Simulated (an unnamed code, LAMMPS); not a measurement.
**A ladder of settings on amorphous polyacrylonitrile (as short chains C35N11H39) at 300 K (170 atoms)**

One fixed geometry of amorphous polyacrylonitrile (as short chains C35N11H39) at 300 K (170 atoms) is solved on a ladder of settings. A setting counts as converged where the r.m.s. difference of forces stays under 1 % of the r.m.s. force.

Program: the unnamed code. Level of theory: Kohn-Sham DFT, PBE+D3(BJ), PAW (set soft_2), plane waves. Results are calculated unless marked as measured.

## (1) Starting point

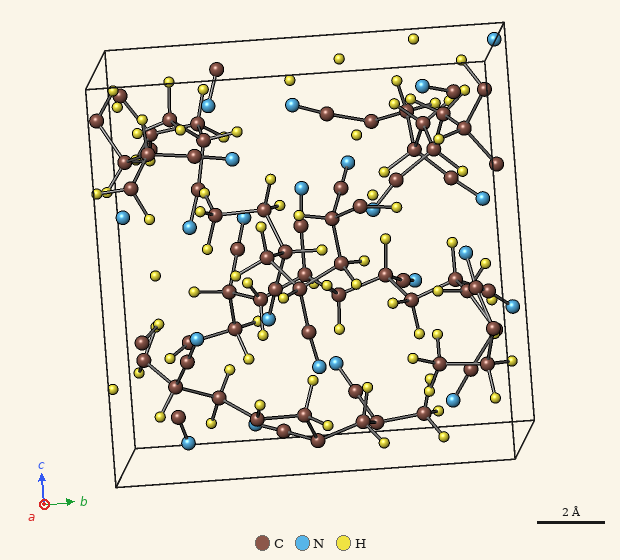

The cell as given, slightly off an axis (carbon brown, nitrogen blue, hydrogen yellow). Bonds to atoms that aren't drawn are left out. Some periodic images of atoms are drawn too.

The cell holds 170 atoms: 70 C, 22 N and 78 H. Cell: a = 12.033 Å, b = 12.033 Å, c = 12.033 Å, α = 90.0°, β = 90.0°, γ = 90.0°. 2 polyacrylonitrile chains of 11 units with methyl end groups placed at random, at 1.17 g/cm³; overlaps pushed apart, then 20 ps at 800 K with MMFF94 bonds, angles, torsions, charges and radii (Halgren, J. Comput. Chem. 17, 490 (1996)) in harmonic and 12-6 forms. Snapshot after 30 ps at 300 K and fixed volume.

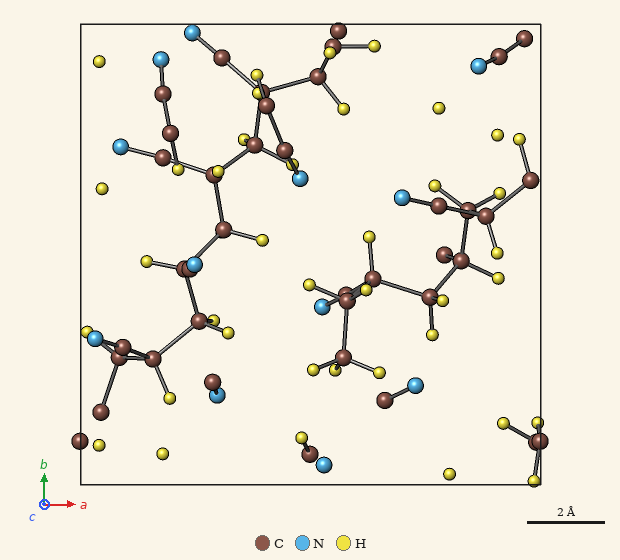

A slice 6 Å thick through the middle of the cell. Bonds to atoms that aren't drawn are left out.

Limits known from the start: The network of contacts between molecules at the start is that of the classical potential that made the cell, and needn't be the one that DFT or experiment would give. The density was typed from a rule of thumb and may lie off the real one at this temperature. Sampling is at Γ alone, for a cell whose shortest periodic width is 12 Å.

## (2) Making the structure

A classical potential supplies the starting structure, since it reaches far longer times than DFT.

This step: classical MD, MMFF94 bonds, angles, torsions, charges and radii (Halgren, J. Comput. Chem. 17, 490 (1996)) in harmonic and 12-6 forms; charges of ions scaled by 0.8 (LAMMPS 22 Jul 2025 - Update 4).

in.lmp

```
# amorphous polyacrylonitrile
units real
atom_style full
boundary p p p
bond_style harmonic
angle_style harmonic
dihedral_style opls
improper_style harmonic
special_bonds lj 0 0 0.5 coul 0 0 0.75
read_data data.lmp
neigh_modify delay 0 every 1 check yes one 4000
comm_modify cutoff 12.0
timestep 0.5
thermo_style custom step time temp pe press density
thermo_modify norm yes
# push overlapping molecules apart
pair_style soft 2.6
pair_coeff * * 0.0
variable a equal ramp(1,60)
fix ad all adapt 1 pair soft a * * v_a
velocity all create 800 890132 mom yes dist gaussian
fix lim all nve/limit 0.03
fix lan all langevin 800 800 50 890133 zero yes
thermo 1000
run 3000 post no
unfix ad
pair_style lj/cut/coul/long 9.0
pair_modify mix arithmetic tail yes
pair_coeff 1 1 0.0678 3.3680   # C
pair_coeff 2 2 0.0678 3.5530   # C
pair_coeff 3 3 0.0721 3.3270   # N
pair_coeff 4 4 0.0216 2.5400   # H
kspace_style pppm 1.0e-4
thermo 100
# [... 16 lines left out ...]
compute msd all msd com yes
thermo 7500
fix md all nvt temp 300 300 100
run 30000 post no
print "== T300: mean square displacement over the hold $(c_msd[4]:%.2f) A^2"
unfix md
uncompute msd
write_dump all custom T300.dump id type xs ys zs modify sort id
```

Launch:

```bash
$ lmp -in in.lmp -log none -nocite
```

Numbers of over 12 decimals in the logs are rounded to 6 here.

The log of the run:

```text
LAMMPS (22 Jul 2025 - Update 4)
Reading data file ...
  orthogonal box = (0 0 0) to (12.03282 12.03282 12.03282)
  170 atoms
  orthogonal box = (0 0 0) to (12.03282 12.03282 12.03282)
  168 bonds
  310 angles
  414 dihedrals
   Step          Time           Temp          PotEng         Press         Density
         0   0              800            1.2794433     -14371.269      1.1699984
      1000   500            692.56727      3.6760405      14233.225      1.1699984
      2000   1000           620.95093      3.5406776      24190.784      1.1699984
      3000   1500           663.57225      3.3461681      38556.071      1.1699984
PPPM initialization ...
  G vector (1/distance) = 0.27949273
  grid = 6 6 6
  estimated relative force accuracy = 3.2540984e-05
   Step          Time           Temp          PotEng         Press         Density
      3000   1500           663.57225      2.8526436      37495.78       1.1699984
      3100   1550           663.57225     -0.24113686     32954.046      1.1699984
      3200   1600           663.57225     -0.39722167     28751.737      1.1699984
      3300   1650           663.57225     -0.44025615     25599.595      1.1699984
Minimization stats:
  Stopping criterion = max iterations
  Energy initial, next-to-last, final =
       2.8526436253917 -0.440105654182344 -0.440256145352519
  Force two-norm initial, final = 831.53458 6.3490144
  Iterations, force evaluations = 300 599
   Step          Time           Temp          PotEng         Press         Density
         0   0              800           -0.44025615     27402.838      1.1699984
      1000   500            694.86621      1.5773803      33661.073      1.1699984
      2000   1000           652.34913      1.4879712      22350.62       1.1699984
   Step          Time           Temp          PotEng         Press         Density
      2000   1000           652.34913      1.4879712      22350.62       1.1699984
[... 5 lines left out ...]
   Step          Time           Temp          PotEng         Press         Density
[... 4 lines left out ...]
   Step          Time           Temp          PotEng         Press         Density
[... 2 lines left out ...]
     52500   51500          282.0458      -0.10756254     19480.61       1.1699984
     60000   59000          312.13034     -0.016518661    11976.516      1.1699984
     67500   66500          294.8629      -0.03198611     5734.8758      1.1699984
     72000   71000          355.32796     -0.095233998    15845.025      1.1699984
== T300: mean square displacement over the hold 0.45 A^2
```

The input also reads data.lmp (atoms, bonds and types; not printed here).

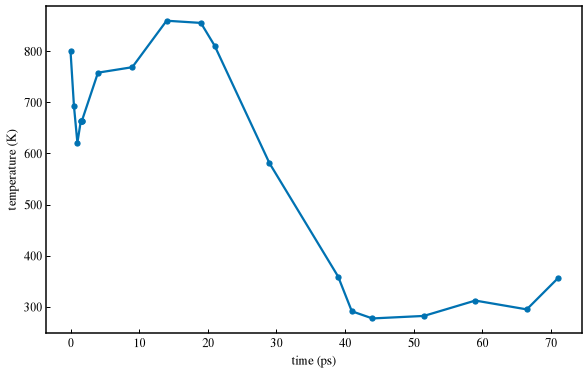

Temperature, plotted against time.

## (3) Plane-wave single point

This run is the reference for what follows, at a cutoff of 420 eV.

input.yaml

```yaml
crystal:
  lattice:
    - [12.03282, 0.0, 0.0]
    - [0.0, 12.03282, 0.0]
    - [0.0, 0.0, 12.03282]
  atoms:
    - { symbol: C, position: [0.8422, 0.82161, 0.23676] }
    - { symbol: C, position: [0.88889, 0.94285, 0.23257] }
    - { symbol: C, position: [0.96467, 0.96891, 0.32748] }
    - { symbol: C, position: [0.90955, 0.92993, 0.4274] }
    - { symbol: "N", position: [0.86523, 0.90922, 0.51165] }
    - { symbol: C, position: [0.99108, 0.09202, 0.356] }
    - { symbol: C, position: [0.04419, 0.15719, 0.2594] }
    - { symbol: C, position: [0.96657, 0.167, 0.16119] }
    - { symbol: "N", position: [0.90572, 0.18394, 0.08952] }
    - { symbol: C, position: [0.0841, 0.27637, 0.28981] }
    - { symbol: C, position: [0.15731, 0.2728, 0.38978] }
    - { symbol: C, position: [0.09171, 0.29816, 0.4888] }
    - { symbol: "N", position: [0.03173, 0.31675, 0.56128] }
    - { symbol: C, position: [0.25777, 0.35494, 0.37488] }
    - { symbol: C, position: [0.22619, 0.46826, 0.42588] }
    - { symbol: C, position: [0.23741, 0.46836, 0.55006] }
    - { symbol: "N", position: [0.24761, 0.47783, 0.64472] }
    - { symbol: C, position: [0.31103, 0.5537, 0.37774] }
    - { symbol: C, position: [0.29011, 0.67288, 0.41677] }
    - { symbol: C, position: [0.1792, 0.71005, 0.38969] }
    - { symbol: "N", position: [0.08715, 0.73378, 0.3791] }
    - { symbol: C, position: [0.37839, 0.73762, 0.35787] }
    - { symbol: C, position: [0.39324, 0.85208, 0.4029] }
    - { symbol: C, position: [0.30696, 0.92723, 0.3602] }
    - { symbol: "N", position: [0.24293, 0.98132, 0.31096] }
    - { symbol: C, position: [0.51597, 0.88631, 0.38404] }
    - { symbol: C, position: [0.54856, 0.95118, 0.28497] }
    - { symbol: C, position: [0.52256, 0.88064, 0.18778] }
    - { symbol: "N", position: [0.49441, 0.82883, 0.11059] }
    - { symbol: C, position: [0.49846, 0.06584, 0.2659] }
    - { symbol: C, position: [0.56646, 0.14373, 0.20004] }
    - { symbol: C, position: [0.6612, 0.18287, 0.26919] }
    [... 132 atom lines left out ...]
    - { symbol: H, position: [0.13858, 0.24551, 0.89886] }
    - { symbol: H, position: [0.09191, 0.28494, 0.77167] }
    - { symbol: H, position: [0.28625, 0.33008, 0.80064] }
    - { symbol: H, position: [0.33712, 0.17224, 0.94196] }
    - { symbol: H, position: [0.42976, 0.19695, 0.82883] }
    - { symbol: H, position: [0.34699, 0.08457, 0.8199] }
kpoints:
  mp_grid: { grid: [1, 1, 1] }
hamiltonian:
  xc: pbe
  dispersion: d3bj
scf:
  occupations: { method: fixed }
output:
  forces: true
  stress: true
  populations: intrinsic
  dos:
    method: { smearing: { sigma: 0.15 } }
    de: 0.1
    projected: { site_lists: { C: [C], H: [H], "N": ["N"] } }
  eigenvalues: true
  write_density: true
  write_potential: true
  volumetric_format: npy
  elf: true
```

Launch:

```bash
$ dft run input.yaml --threads 8 --pin off --max-ram 15872MiB --backend cpu --events-out ev --progress --plain --runs-dir out
```

The log of the run:

```text
Engine: dft, x86_64-unknown-linux-gnu
Pseudopotentials: kind: paw
Pseudopotential: C, paw, valence charge 4, recommended cutoff 420 eV (normal), C.paw
Pseudopotential: N, paw, valence charge 5, recommended cutoff 420 eV (normal), N.paw
Pseudopotential: H, paw, valence charge 1, recommended cutoff 420 eV (normal), H.paw
[... 5 lines on functional and potentials left out ...]
Crystal: 170 atoms, lattice volume = 1742.217 Å³
Basis set: ecut = 420 eV, 34049 PW (Γ), exchange–correlation on 162×162×162 points (8 copies of the dense FFT grid, shifted against one another)
Bands: 404, of which v1, the nominal top of the filled ones, is band 234 counted from 1 (233 counted from 0)
Symmetry: 1 space group operations
Space group: P1 (ITA 1), of the structure as read, at distance tolerance 1.2e-4 Å
k-points: 1
[... 7 lines on functional and potentials left out ...]
Initial density: superposition of atomic densities (neutral atoms: chi_scale 0, normalization atom), corrected by the library's trained network
Initial wavefunctions: pseudopotential atomic-orbital guess
Functional: x = pbe(κ = 0.804, μ = 0.219515), c = pbe(β = 0.066725)
SCF iter   1: F=—  HF=-27249.953728 eV  |F-HF|=—  |Δ(HF+E_count)|=         —  Δρ=5.31e-3  dr2=1.07e0  ethr=1.77e-3  ⟨swp⟩=5.0  Hψ=1404  notcnv=0  defer=166
preconditioner: auto → Resta (q_TF=auto, 2.192 Å⁻¹)  ε∞=2.6  [insulator: Δε(μ)=5.698 eV  Ē_g=15.110 eV  n_scr=304 (ndim 8)  ℏωp=19.2 eV  f_vac=0.186  ε∞_Penn≈2.6]
SCF iter   2: F=—  HF=-27249.787711 eV  |F-HF|=—  |Δ(HF+E_count)|=   1.66e-1  Δρ=2.98e-3  dr2=2.38e-1  ethr=2.29e-4  ⟨swp⟩=3.0  Hψ=705  notcnv=0  defer=167
SCF iter   3: F=—  HF=-27249.760176 eV  |F-HF|=—  |Δ(HF+E_count)|=   2.75e-2  Δρ=1.73e-3  dr2=9.70e-2  ethr=5.08e-5  ⟨swp⟩=3.0  Hψ=480  notcnv=0  defer=168
SCF iter   4: F=—  HF=-27249.743986 eV  |F-HF|=—  |Δ(HF+E_count)|=   1.62e-2  Δρ=6.23e-4  dr2=1.12e-2  ethr=2.07e-5  ⟨swp⟩=3.0  Hψ=466  notcnv=0  defer=168
SCF iter   5: F=—  HF=-27249.742051 eV  |F-HF|=—  |Δ(HF+E_count)|=   1.94e-3  Δρ=2.82e-4  dr2=1.79e-3  ethr=2.38e-6  ⟨swp⟩=2.0  Hψ=704  notcnv=0  defer=168
SCF iter   6: F=—  HF=-27249.742129 eV  |F-HF|=—  |Δ(HF+E_count)|=   7.82e-5  Δρ=2.25e-4  dr2=1.15e-3  ethr=3.83e-7  ⟨swp⟩=2.0  Hψ=474  notcnv=0  defer=167
SCF iter   7: F=—  HF=-27249.741974 eV  |F-HF|=—  |Δ(HF+E_count)|=   1.55e-4  Δρ=4.00e-5  dr2=3.02e-5  ethr=2.46e-7  ⟨swp⟩=2.0  Hψ=471  notcnv=0  defer=164
SCF iter   8: F=—  HF=-27249.744850 eV  |F-HF|=—  |Δ(HF+E_count)|=   2.88e-3  Δρ=1.95e-5  dr2=7.89e-6  ethr=6.45e-9  ⟨swp⟩=2.0  Hψ=633  notcnv=0  defer=165
SCF iter   9: F=—  HF=-27249.744851 eV  |F-HF|=—  |Δ(HF+E_count)|=   5.32e-7  Δρ=1.09e-5  dr2=2.44e-6  ethr=1.69e-9  ⟨swp⟩=2.0  Hψ=475  notcnv=0  defer=165
SCF iter  10: F=—  HF=-27249.744851 eV  |F-HF|=—  |Δ(HF+E_count)|=   8.54e-8  Δρ=2.58e-6  dr2=1.40e-7  ethr=5.21e-10  ⟨swp⟩=2.0  Hψ=470  notcnv=0  defer=165
SCF iter  11: F=-27249.744851 eV  HF=-27249.744851 eV  |F-HF|=1.03e-8  |Δ(HF+E_count)|=   7.42e-8  Δρ=1.27e-6  dr2=3.58e-8  ethr=2.14e-11  ⟨swp⟩=22.0  Hψ=3780  notcnv=0
SCF 1 converged in 11 iterations: F = -27249.744851 eV  dr2 = 3.58e-8
  greatest PAW one-centre occupation: 0.846 electrons in one spin orbital (limit 2), on the N atom at site 105 (counted from 0), in its partial waves of l = 0
WARN: The input density's exchange-correlation potential varies sharply where the density is thin. Do not read a vacuum level from v_tot or v_xc, or from such a field of the output density. On a cell that repeats whose density bears no net charge and no dipole along the vacuum's axis use v_es (v_loc + v_h of the components); [...]
SCF converged after 11 iterations
Free energy (F): -27249.744851 eV
Harris-Foulkes:  -27249.744851 eV  (|F-HF|=1.03e-8)
Internal energy: -27249.744851 eV  (E = F + TS)
E sigma→0 (E₀):  -27249.744851 eV
Fermi energy:    -1.153539 eV
--- Per-component energies (eV) ---
  E_band       = -3260.634417
  E_kinetic    = 10250.251650
  E_local      = -30048.954316  (includes V_loc(G=0)·N_el)
  E_nonlocal   = 3104.143031
  E_hartree    = 10541.319275
  E_xc         = -5349.675118
  E_vxc        = -6692.953481  (∫ρ·V_xc dr)
  E_paw        = -9800.960579  (= ΣΔE_a)
  E_vpaw       = -955.655883  (= ΣTr[D̂ρ^β])
  E_aug_tail   = -0.105485  (compensation charges beyond the density's cutoff)
  E_ewald      = -5934.042207
  E_disp       = -11.721102  (pairwise vdW)
  E_smearing   = -0.000000  (= −TS)
  E_closure    = 0.000000  (closes the sum)
  Σ components = -27249.744851   (vs F -27249.744851, Δ=0.00e0)
--- Forces (eV/Å), atoms counted from 1 ---
  atom   1  C      0.19283848     0.08262353     1.73206198
  atom   2  C     -1.57810049    -0.33877597    -2.64351555
  atom   3  C      0.04782665     0.00568524     0.57053142
  atom   4  C     -0.24558800    -0.49426727     1.68838385
  atom   5  N      0.35291658     0.12086528    -0.84063605
  atom   6  C     -0.19520163    -0.35139161    -0.09364564
  atom   7  C     -0.41285387    -0.10579268    -0.65320408
  atom   8  C      1.57287475    -0.08822149     2.20015888
  atom   9  N     -0.89515262     0.10244131    -1.15738889
  atom  10  C     -1.41550760    -1.38650500    -0.83229055
  atom  11  C      1.71837627    -0.08831126    -0.02133577
  atom  12  C      0.58302357    -0.68776289    -0.88928840
  atom  13  N     -0.64602685     0.27155327     0.69891357
  atom  14  C     -2.42497717     0.30804885    -0.35015776
[...]
atom 169  H      0.44395292    -0.14311642     0.33352124
  atom 170  H     -0.45848493    -1.33884314    -0.33202415
  max |Σ_I F_I| component: 6.08e-5 eV/Å
--- Stress (GPa, compression-positive) ---
        2.211563       0.629892       0.725092
        0.629891       3.770946      -0.129558
        0.725092      -0.129558       1.888712
  P = ⅓ Tr σ = 2.6237 GPa (26.237 kbar)
--- Band table (eV) ---
  k-point 0: bands = ["-17.6925", "-17.5247", "-17.4869", "-17.3414", [... 388 levels ...], "11.1886", "11.2133", "11.2309", "11.2856", "11.3090", "11.3310", "11.3504", "11.4304", "11.4526", "11.4847", "11.5169", "11.5278"]
--- intrinsic populations: 170 sites ---
  site symbol       q [e]
     0      C      4.5258
     1      C      4.2976
     2      C      4.1696
[...]
169      H      0.8297
  spilling = 0.000000 (of n_electrons = 468.000000)
```

Elapsed: 11 s, on 8 threads of Intel Xeon Platinum 8488C (Sapphire Rapids), shared host; peak memory 2.3 GiB.

Reading the cycles: dr2 is the Hartree energy of the density residual (eV), the measure of convergence; HF is the Harris–Foulkes estimate of the energy, which meets the free energy F at convergence.

The program notes that the exchange-correlation potential is rough where the density is thin.

Read from the output:

```
free energy                                      : -27249.7449 eV
free energy per atom                             : -160.2926 eV/atom
SCF cycles                                       : 11
pressure                                         : 2.624 GPa
r.m.s. force component                           : 0.9666 eV/Å
longest force                                    : 4.916 eV/Å
Fermi energy                                     : -1.154 eV
gap (highest filled to lowest empty level) : 5.208 eV
```

The r.m.s. force component of 0.97 eV/Å and the pressure of 2.6 GPa set the scale for the differences below.

## (4) Support functions high

With localised support functions most steps grow linearly with size, though the diagonalisation grows faster unless the density matrix is cut; this run measures error and cost at this size.

This step: Kohn-Sham DFT, PBE+D3(BJ), PAW (set soft_2), localised support functions (high) (unnamed code).

input.yaml, the sections that differ from step 3:

```yaml
scf:
  occupations: { method: fixed }
  eigensolver: { kind: { support_functions: { accuracy: high } } }
  max_iter: 150
output:
  forces: true
  stress: true
  populations: true
  dos:
    method: { smearing: { sigma: 0.1 } }
    de: 0.1
    projected: { site_lists: { C: [C], H: [H], "N": ["N"] } }
  eigenvalues: true
# crystal, kpoints, hamiltonian: as in step 3
```

The log of the run:

```text
Warning: scf.eigensolver.kind.support_functions: disabling space-group detection — the functions' gradient is summed over unrotated k-points, so no spatial operation reduces the k-mesh or symmetrises the density; time reversal is kept, so that k and −k are solved as one point where they differ and the mesh holds both, and exact exchange and, on two spinor components, a DFT+U term hold to it where the run has them: [...]
settings of this run that can trade accuracy for cost: scf.eigensolver.kind.support_functions [...]
[...]
Crystal: 170 atoms, lattice volume = 1742.217 Å³
Basis set: ecut = 420 eV, 34049 PW (Γ), exchange–correlation on 180×180×180 points (8 copies of the dense FFT grid, shifted against one another)
Bands: 281, of which v1, the nominal top of the filled ones, is band 234 counted from 1 (233 counted from 0)
Symmetry: 1 space group operations
k-points: 1
[...]
SCF iter   1: F=—  HF=-27294.601242 eV  |F-HF|=—  |Δ(HF+E_count)|=         —  Δρ=1.10e-1  dr2=2.27e2  ethr=1.00e-1
[...]
SCF iter  18: F=—  HF=-27250.385784 eV  |F-HF|=—  |Δ(HF+E_count)|=   2.38e-4  Δρ=6.93e-7  dr2=1.56e-8  ethr=9.18e-12  κ⁻¹=8.9e-5(r=7)
SCF iter  19: F=-27250.385938 eV  HF=-27250.385938 eV  |F-HF|=2.82e-9  |Δ(HF+E_count)|=   1.55e-4  Δρ=4.44e-7  dr2=5.64e-9  ethr=3.33e-12
SCF 1 converged in 19 iterations: F = -27250.387618 eV  dr2 = 5.64e-9
[...]
output.dos: on the support functions the solved levels are converged up to 6.467 eV from the Fermi level, so that the curves end at 5.863 eV, below the run's highest bands: a larger scf.n_extra_bands or scf.max_iter (beside forces or a stress its default or more) can extend them
SCF converged after 19 iterations
Stability not checked: this state was not tested for a lower state beside it, because the mixer in use, unlike msr1, does not test its closes by its own steps (another_mixer; see scf.mixing.algorithm and scf.lower_state_search)
Free energy (F): -27250.387618 eV
[...]
Internal energy: -27250.387618 eV  (E = F + TS)
E sigma→0 (E₀):  -27250.387618 eV
Fermi energy:    -1.154117 eV
[...]
Σ components = -27250.387618   (vs F -27250.387618, Δ=0.00e0)
--- Forces (eV/Å), atoms counted from 1 ---
  atom   1  C      0.18804261     0.07163419     1.73376049
  atom   2  C     -1.58084947    -0.33044018    -2.65274694
  atom   3  C      0.05489423    -0.00110927     0.57039474
  atom   4  C     -0.25095765    -0.49671769     1.69942920
[...]
atom 170  H     -0.45767475    -1.32856482    -0.32863247
  max |Σ_I F_I| component: 6.23e-4 eV/Å
--- Stress (GPa, compression-positive) ---
        2.181219       0.639568       0.723856
        0.639567       3.742801      -0.129348
        0.723856      -0.129348       1.844339
  P = ⅓ Tr σ = 2.5895 GPa (25.895 kbar)
--- Band table (eV) ---
[...]
--- Löwdin populations: 170 sites ---
  site symbol       q [e]
     0      C      4.4627
     1      C      4.2487
     2      C      4.1191
[...]
169      H      0.8178
  spilling = 0.011984 (of n_electrons = 468.000000)
[...]
```

Elapsed: 2.2 min, on 8 threads; peak memory 5.6 GiB.

The program notes that the band table was not solved further than the SCF left it and it switched symmetry off.

Keys that differ from the reference: support_functions.accuracy = "high" and scf.max_iter = 150.

Forces differ from the reference by 6.5 meV/Å r.m.s., 0.68 % of their size, within a tolerance of 1 %; the energy by -3.8 meV/atom and the pressure by -0.034 GPa. It took 2.2 min and 19 cycles; the reference's time can't be set against it, since the two runs asked for unlike analyses.

[end of part 1 of 3]

[Logs are printed without paths, hosts, clocks, repeated set-up lines and the standing remarks that a program may print on its own settings, such as how far it seeks lower states.]

[Hosts, paths, dates, database ids (printed as entryN), source tags and the programs' standing remarks are cut or masked in the printed files.]

[The MMFF94 radii named for the starting cell were scaled by 0.96; in molecules described by MMFF94, hydrogen bound to N, O or S took a small fixed 12-6 site in their place.]
